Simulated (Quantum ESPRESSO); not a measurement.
# How the atoms sit in VClO

VClO in the orthorhombic space group Pmmn, a = 3.343 Å, b = 3.716 Å and c = 7.847 Å. The picture shows the structure after relaxing cell and atoms with PBE with D3(BJ) dispersion in Quantum ESPRESSO.

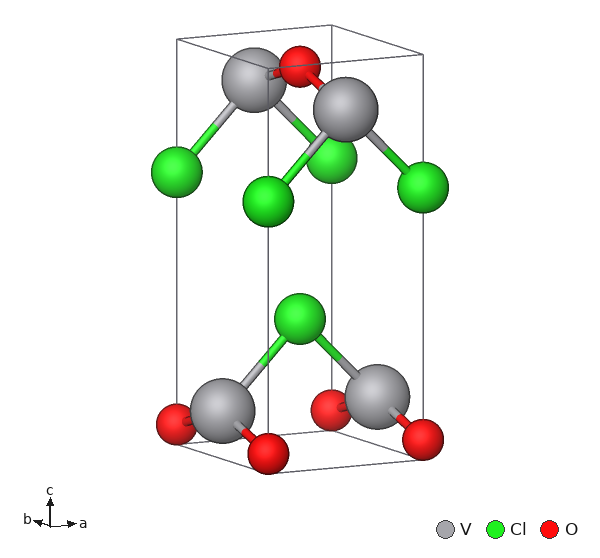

An atom on a face belongs half to this cell, one on an edge a quarter and one at a corner an eighth, since the neighbouring cells share it. That gives:

```
element       place  drawn  share of each  atoms
      V   on a face      4            1/2      2
     Cl  on an edge      4            1/4      1
     Cl      inside      1              1      1
      O  on an edge      4            1/4      1
      O      inside      1              1      1
```

So the cell holds 2 V, 2 Cl and 2 O, which is two formula units of VClO.

Its volume is 97.48 Å³ and the atoms in it weigh 204.78 u, so the density is 204.78 × 1.6605 / 97.48 = 3.49 g/cm³.

The run (Quantum ESPRESSO's pw.x, cell relaxation, PBE+D3(BJ), spin-polarised, VClO, 6 atoms, k-mesh 6×6×4, cutoff 612.3 eV) took 7.6 min on 8 MPI ranks of Arm Neoverse V2, shared host.

[This study's Quantum ESPRESSO runs used version 7.5.]
